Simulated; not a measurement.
Run report: CH6BS (charge +1), single-point calculation

The run: single-point calculation of CH6BS, charge +1. Method and program: RKS PBE-D4/def2-TZVPP.

The geometry comes from this level: PBE0-D4/def2-TZVP.

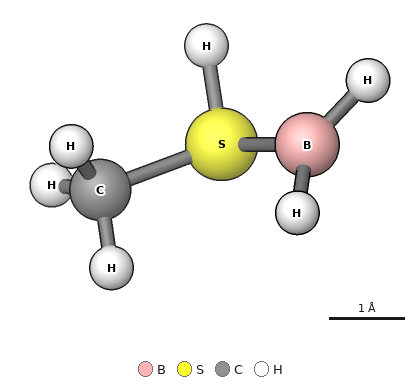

Figure 1. The input geometry (ball-and-stick view, seen at a tilt). Bond lengths as drawn: B–H 1.18 Å, B–S 1.85 Å, C–H 1.09 Å, C–S 1.80 Å and H–S 1.35 Å.

### Input
```yaml
crystal:
  periodic: [false, false, false]
  atoms:
    - {symbol: B, position_ang: [-1.059559, 0.687157, -1.095687]}
    - {symbol: S, position_ang: [-0.668830, 0.065192, 0.603916]}
    - {symbol: C, position_ang: [0.928514, -0.775029, 0.583443]}
    - {symbol: H, position_ang: [-1.684668, 1.690786, -1.133191]}
    - {symbol: H, position_ang: [-0.727328, -0.019929, -1.984689]}
    - {symbol: H, position_ang: [-0.418532, 1.208486, 1.274661]}
    - {symbol: H, position_ang: [0.791928, -1.652623, -0.048758]}
    - {symbol: H, position_ang: [1.703740, -0.121313, 0.192531]}
    - {symbol: H, position_ang: [1.134736, -1.082728, 1.607773]}
basis:
  gaussian: {orbitals: def2-TZVPP}
total_charge: 1
hamiltonian: {xc: pbe, dispersion: d4}
```

Run on 2 threads of Arm Neoverse V2, 23 GiB of memory available, shared host.

Run as:
```bash
dft run in.yaml --threads 2 --pin off --events-out ev --progress --plain --max-ram 4352MiB
```

### The program's output
```
Functional definition: PBE
  name "PBE"
  cite "Perdew, Burke & Ernzerhof, Phys. Rev. Lett. 77, 3865 (1996) doi:10.1103/PhysRevLett.77.3865"
  parent pbe
  parameter kappa = 0.804
  parameter beta = 0.06672455060314922
  exchange = pbe_x(kappa = kappa, mu = beta*pi^2/3)
  correlation = pbe_c(beta = beta)
987 factors; their error is unknown
mean field evaluation 1: about -12620.5001 eV, gradient 7.0e1 eV
mean field evaluation 2: about -12608.3848 eV, gradient 8.9e1 eV
mean field evaluation 4: about -12631.7942 eV, gradient 5.1e0 eV
mean field evaluation 8: about -12631.8574 eV, gradient 1.4e-1 eV
mean field evaluation 16: about -12631.8372 eV, gradient 1.9e-4 eV
mean field -12631.83716874 eV, -464.2114537844 hartree, gradient 2.2e-5 eV, S^2 0.000000; 0 other end points of the search recorded, 0 dependent functions left out
reference -12631.83721038 eV, -464.2114553147 hartree; 16, 16 occupied and 172, 172 virtual orbitals, 987 factors
Total energy: -12631.95486366 eV, -464.2157789930 hartree
```

### Results in brief

```csv
quantity,value
outcome,converged
total energy,−12631.9549 eV
mean-field energy,−12631.8372 eV
dispersion energy,−0.1177 eV
SCF solution under orbital rotations,stable
wall time,1.6 s (CPU time 3 s)
peak memory,0.18 GiB
```
